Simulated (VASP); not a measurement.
# Counting the atoms in a cell of KMnF₃

KMnF₃ in the cubic space group Pm3̄m; a = 4.253 Å. The picture shows the structure after relaxing cell and atoms with PBE in VASP.

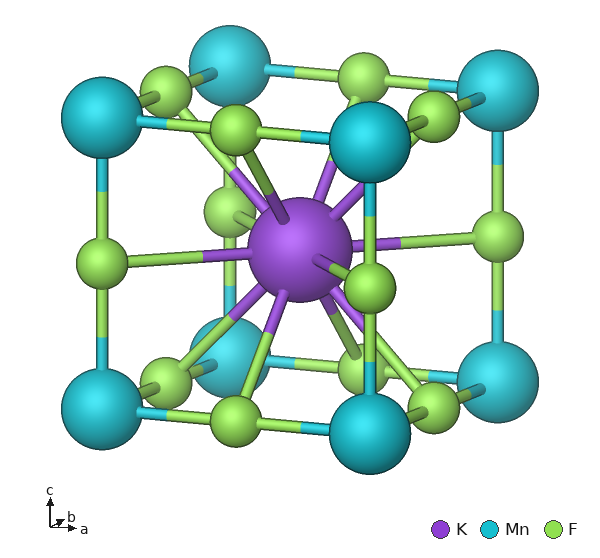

An atom on a face belongs half to this cell, one on an edge a quarter and one at a corner an eighth, since the neighbouring cells share it. That gives:

| element | place | drawn | share of each | atoms |
| --- | --- | --- | --- | --- |
| K | inside | 1 | 1 | 1 |
| Mn | at a corner | 8 | 1/8 | 1 |
| F | on an edge | 12 | 1/4 | 3 |

So the cell holds 1 K, 1 Mn and 3 F, which is one formula unit of KMnF₃.

Its volume is 76.92 Å³ and the atoms in it weigh 151.03 u, so the density is 151.03 × 1.6605 / 76.92 = 3.26 g/cm³.

The relaxed cell's volume is 4.6 % larger than the measured one.

Measured cost: 32 s on 2 MPI ranks of Intel Xeon 6975P-C (Granite Rapids), shared host (VASP, cell relaxation, PBE, spin-polarised, KMnF3, 5 atoms, k-mesh 5×5×5, cutoff 560 eV).
